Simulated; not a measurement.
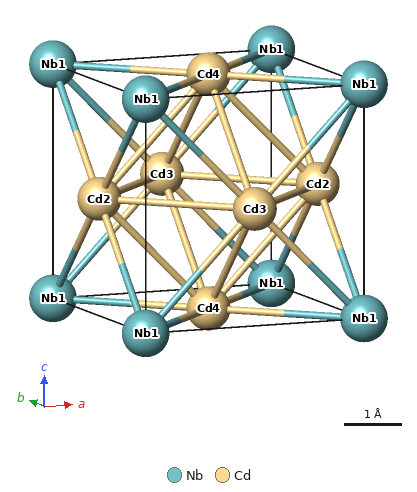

*The input geometry (ball-and-stick view of the cell of the calculation, seen slightly off an axis; atoms are numbered from 1 in the order of the input). An atom can appear more than once, as a periodic image.*

Near neighbours in the periodic cell (some may lie outside the picture): Nb has 12 Cd at 2.98 Å; Cd has 8 Cd at 2.98 Å and 4 Nb at 2.98 Å.

Run report: NbCd3, single-point calculation

- system: NbCd3 (Pm-3m, 4 atoms in the cell)
- method: DFT, PBE, plane waves, PAW, Ueff = 3 eV on Nb d, no spin polarisation

The structure derives from an entry of the Crystallography Open Database. Figures and captions count atoms from 1; the log counts them from 0 in places.

### Output
```
Warning: output.forces, output.stress, relax.cell or npt_langevin: where a Kohn–Sham band that disperses or a degenerate level is filled in part under the method tetrahedron, the forces or the stress that this run publishes need not agree with its energy (scf.occupations.method in the input reference, under Limitations); prefer a smearing scheme for the forces or the stress
Nb: projections on atomic orbitals take those of the free atom [Ar 3d10] 4s2 4p6 4d4 5s1, of charge +0.00 (hamiltonian.pseudopotentials.projection_atoms); the dataset's partial waves leave at most 4.9e-6 of an orbital's norm unspanned inside its sphere
Cd: projections on atomic orbitals take those of the free atom [Ar 3d10] 4s2 4p6 4d10 5s2, of charge +0.00 (hamiltonian.pseudopotentials.projection_atoms); the dataset's partial waves leave at most 1.3e-5 of an orbital's norm unspanned inside its sphere
Engine: dft, aarch64-unknown-linux-gnu
Pseudopotentials: kind: paw
Pseudopotential: Nb, paw, valence charge 13, recommended cutoff 420 eV (normal), Nb.paw
Pseudopotential: Cd, paw, valence charge 20, recommended cutoff 420 eV (normal), Cd.paw
Functional definition: PBE
  parameter kappa = 0.804
  parameter beta = 0.06672455060314922
  exchange = pbe_x(kappa = kappa, mu = beta*pi^2/3)
  correlation = pbe_c(beta = beta)
Crystal: 4 atoms, lattice volume = 74.885 Å³
Basis set: ecut = 420 eV, 1419 PW (Γ), exchange–correlation on 60×60×60 points (8 copies of the dense FFT grid, shifted against one another)
Bands: 44, of which v1, the nominal top of the filled ones, is band 37 counted from 1 (36 counted from 0)
Symmetry: 48 space group operations
Space group: Pm-3m (ITA 221), of the structure as read, at distance tolerance 4.2e-5 Å
k-points: 35 of 512
Non-local potential: Nb, projectors of the file, l = 0: 3, l = 1: 2, l = 2: 2, l = 3: 1
Non-local potential: Cd, projectors of the file, l = 0: 3, l = 1: 2, l = 2: 2, l = 3: 1
PAW form: soft (Blöchl's): semilocal exchange-correlation on the pseudo side does not see the compensation charge
PAW one-centre angular grid: Nb, 590 points (default); XC on 64 Gauss nodes
PAW one-centre angular grid: Cd, 590 points (default); XC on 64 Gauss nodes
Initial density: superposition of atomic densities (chi_scale 0.1, normalization cell, long waves kept (reshape's long-wave potential 0.00 eV rms))
Initial wavefunctions: pseudopotential atomic-orbital guess
Functional: x = pbe(κ = 0.804, μ = 0.2195149727645171), c = pbe(β = 0.06672455060314922)
SCF iter   1: F=—  HF=-29315.757408 eV  |F-HF|=—  |Δ(HF+E_count)|=         —  Δρ=5.18e-2  dr2=2.41e0  ethr=3.10e-3  ⟨swp⟩=5.3  Hψ=5151  notcnv=0
preconditioner: auto → Kerker (q_TF=auto, 2.717 Å⁻¹)  [metal: no gap  n_scr=26 (ndim 8)  ℏωp=27.5 eV  f_vac=0.000]
SCF iter   2: F=—  HF=-29315.269905 eV  |F-HF|=—  |Δ(HF+E_count)|=   4.88e-1  Δρ=2.69e-2  dr2=7.23e-1  ethr=3.10e-3  ⟨swp⟩=2.9  Hψ=2681  notcnv=0  defer=69
SCF iter   3: F=—  HF=-29315.108682 eV  |F-HF|=—  |Δ(HF+E_count)|=   1.61e-1  Δρ=8.77e-3  dr2=1.07e-1  ethr=9.91e-4  ⟨swp⟩=2.5  Hψ=2379  notcnv=0  defer=69
SCF iter   4: F=—  HF=-29315.089918 eV  |F-HF|=—  |Δ(HF+E_count)|=   1.88e-2  Δρ=3.25e-3  dr2=1.04e-2  ethr=1.46e-4  ⟨swp⟩=2.5  Hψ=2583  notcnv=0  defer=72
SCF iter   5: F=—  HF=-29315.087297 eV  |F-HF|=—  |Δ(HF+E_count)|=   2.62e-3  Δρ=1.05e-3  dr2=2.16e-3  ethr=1.43e-5  ⟨swp⟩=2.0  Hψ=2481  notcnv=0  defer=72
SCF iter   6: F=—  HF=-29315.086959 eV  |F-HF|=—  |Δ(HF+E_count)|=   3.38e-4  Δρ=4.44e-4  dr2=1.90e-4  ethr=2.96e-6  ⟨swp⟩=2.1  Hψ=1867  notcnv=0  defer=72
SCF iter   7: F=—  HF=-29315.086929 eV  |F-HF|=—  |Δ(HF+E_count)|=   2.99e-5  Δρ=7.10e-5  dr2=2.56e-6  ethr=2.60e-7  ⟨swp⟩=2.2  Hψ=2321  notcnv=0  defer=72
SCF iter   8: F=—  HF=-29315.086945 eV  |F-HF|=—  |Δ(HF+E_count)|=   1.59e-5  Δρ=1.51e-5  dr2=1.39e-7  ethr=3.51e-9  ⟨swp⟩=2.1  Hψ=2275  notcnv=0  defer=72
SCF iter   9: F=-29315.086945 eV  HF=-29315.086945 eV  |F-HF|=2.44e-10  |Δ(HF+E_count)|=   2.99e-7  Δρ=3.52e-6  dr2=7.12e-9  ethr=1.37e-10  ⟨swp⟩=7.2  Hψ=5148  notcnv=0
SCF 1 converged in 9 iterations: F = -29315.086945 eV  dr2 = 7.12e-9
  greatest PAW one-centre occupation: 1.000 electrons in one spin orbital (limit 2), on the Cd atom at site 3 (counted from 0), in its partial waves of l = 0
```

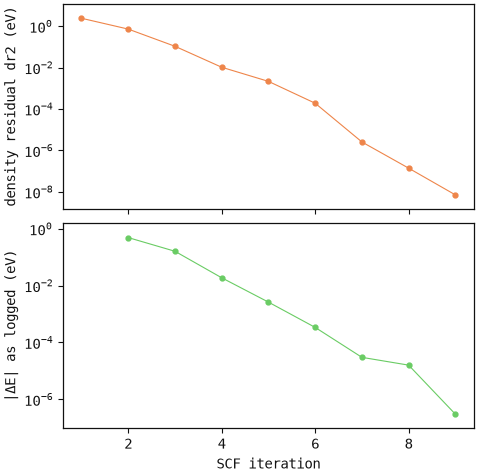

*Convergence of the self-consistent field: density residual dr2 and size of the energy change against the SCF iteration.*

The residual falls at every step.

```
SCF converged after 9 iterations
Stability not checked: this state was not tested for a lower state beside it, because cold or Methfessel-Paxton smearing, or corrected tetrahedra, fill the levels in a way that the test cannot read (fill_not_monotonic; see scf.lower_state_search)
Free energy (F): -29315.086945 eV
Harris-Foulkes:  -29315.086945 eV  (|F-HF|=2.44e-10)
Internal energy: -29315.086848 eV  (E = F + TS)
E sigma→0 (E₀):  -29315.086945 eV
Entropy (-TS):   -0.000097 eV (-0.024 meV/atom)
Fermi energy:    16.857146 eV
--- Per-component energies (eV) ---
  E_band       = -1101.580991
  E_kinetic    = 1910.395835
  E_local      = -9051.159916  (includes V_loc(G=0)·N_el)
  E_nonlocal   = 214.859431
  E_hartree    = 4211.655954
  E_xc         = -709.510166
  E_vxc        = -883.192169  (∫ρ·V_xc dr)
  E_hubbard    = -0.125377  (on-site DFT+U / exact-exchange correction)
  E_vhub       = -0.250742  (the Hubbard potential's part of the band-sum identity)
  E_paw        = -15316.009806  (= ΣΔE_a)
  E_vpaw       = -1715.549830  (= ΣTr[D̂ρ^β])
  E_aug_tail   = 0.000053  (compensation charges beyond the density's cutoff)
  E_ewald      = -10575.192856
  E_smearing   = -0.000097  (= −TS)
  E_closure    = 0.000000  (closes the sum)
  Σ components = -29315.086945   (vs F -29315.086945, Δ=0.00e0)
DFT+U double counting: amf (around mean field; hamiltonian.hubbard.double_counting)
--- Forces (eV/Å), atoms counted from 1 ---
  atom   1  Nb    -0.00000000     0.00000000     0.00000000
  atom   2  Cd     0.00000000    -0.00000000     0.00000000
  atom   3  Cd     0.00000000    -0.00000000     0.00000000
  atom   4  Cd    -0.00000000     0.00000000    -0.00000000
  max |Σ_I F_I| component: 1.26e-28 eV/Å
--- Stress (GPa, compression-positive) ---
        7.427478      -0.000000       0.000000
       -0.000000       7.427478       0.000000
        0.000000       0.000000       7.427478
  P = ⅓ Tr σ = 7.4275 GPa (74.275 kbar)
--- Band table (eV; the first three rows and the last of 35) ---
  k-point 0: bands = ["-85.5859", "-85.5783", "-85.5783", "-46.6780", "-46.6780", "-46.6780", "-46.6042", "-46.6042", "-46.6042", "-46.6020", "-46.6020", "-46.6020", "-37.8476", "-13.9226", "-13.9226", "-13.9226", "7.2401", "7.4782", "7.4782", "7.4782", "7.7869", "7.7869", "8.3276", "8.5293", "8.5293", "8.5293", "8.9190", "8.9190", "9.3177", "9.4074", "9.4074", "9.4074", "16.3190", "16.3190", "17.1918", "17.1918", "17.1918", "18.0702", "18.0702", "18.0702", "22.5532", "23.0356", "23.0356", "24.5593"]
  k-point 1: bands = ["-85.5856", "-85.5785", "-85.5785", "-46.6775", "-46.6775", "-46.6770", "-46.6044", "-46.6044", "-46.6041", "-46.6032", "-46.6024", "-46.6024", "-37.8474", "-13.9260", "-13.9228", "-13.9228", "7.2975", "7.5005", "7.5319", "7.5319", "7.8160", "7.8442", "8.4762", "8.5057", "8.5417", "8.5417", "8.8827", "8.9212", "9.2795", "9.3130", "9.3130", "9.4075", "15.3810", "16.3401", "16.8475", "16.8475", "17.5676", "18.0563", "18.5287", "18.5287", "22.3337", "22.7215", "23.7050", "24.6532"]
  k-point 2: bands = ["-85.5851", "-85.5791", "-85.5790", "-46.6763", "-46.6763", "-46.6744", "-46.6060", "-46.6053", "-46.6053", "-46.6039", "-46.6029", "-46.6029", "-37.8469", "-13.9343", "-13.9232", "-13.9232", "7.4513", "7.5593", "7.6885", "7.6885", "7.8870", "8.0004", "8.4438", "8.5662", "8.5662", "8.6598", "8.9230", "9.0476", "9.0679", "9.0679", "9.1731", "9.4077", "13.8434", "16.3638", "16.3638", "16.3977", "17.9277", "18.0230", "19.3952", "19.3952", "21.3034", "22.7203", "24.2829", "24.2829"]
  k-point 34: bands = ["-85.5838", "-85.5838", "-85.5838", "-46.7088", "-46.6511", "-46.6511", "-46.6266", "-46.6266", "-46.6266", "-46.5880", "-46.5880", "-46.5880", "-37.8459", "-13.9376", "-13.9376", "-13.9376", "7.6126", "7.6128", "7.6128", "7.6128", "8.1685", "8.1685", "8.1685", "8.5442", "8.5442", "8.5442", "8.7379", "8.7379", "9.3048", "9.3048", "9.3048", "14.4735", "14.4735", "14.4735", "14.5917", "15.7857", "15.7857", "15.7857", "18.8917", "18.8917", "20.8006", "21.2333", "21.2333", "21.2333"]
Occupation matrices written to [file]
```

This output came from the following input.

### Input
```yaml
crystal:
  lattice:
    - [4.21499928, 0.0, 0.0]
    - [0.0, 4.21499928, 0.0]
    - [0.0, 0.0, 4.21499928]
  atoms:
    - { symbol: Nb, position: [0.0, 0.0, 0.0] }
    - { symbol: Cd, position: [0.0, 0.5, 0.5] }
    - { symbol: Cd, position: [0.5, 0.0, 0.5] }
    - { symbol: Cd, position: [0.5, 0.5, 0.0] }
basis:
  ecutwfc: 420
  ecutrho_ratio: 4
kpoints:
  mp_grid: { grid: [8, 8, 8] }
hamiltonian:
  xc: pbe
  hubbard: { sites: [{ species: Nb, l: d, u_eff: 3.0 }], double_counting: amf }
scf:
  occupations: { method: tetrahedron }
output:
  forces: true
  stress: true
```

Run as:
```bash
dft run input.yaml --threads 4 --pin off --max-ram 9216MiB --backend cpu --events-out ev --progress --plain --runs-dir out
```

### Key numbers

- outcome: converged
- space group (tolerance 0.01 Å): Pm-3m (221)
- electrons treated: 73
- free energy: −29315.0869 eV
- Fermi energy: 16.857 eV
- pressure: 7.43 GPa
- largest force (length of the vector): under 0.001 eV/Å
- hardware: 4 threads of Arm Neoverse V1, 24 GiB of memory available, shared host
- wall time: 2.6 s (CPU time 9.6 s)
- peak memory: 0.47 GiB

Settings chosen away from the usual ones: scf.occupations.width = null, scf.occupations.method = "tetrahedron", hamiltonian.hubbard = {"sites": [{"species": "Nb", "l": "d", "u_eff": 3.0}], "double_counting": "amf"}. Warnings of the run: forces and stress from tetrahedron occupations may miss the slope of the energy. The cell is under a pressure of 7.4 GPa at this level, so it is not at its equilibrium volume.
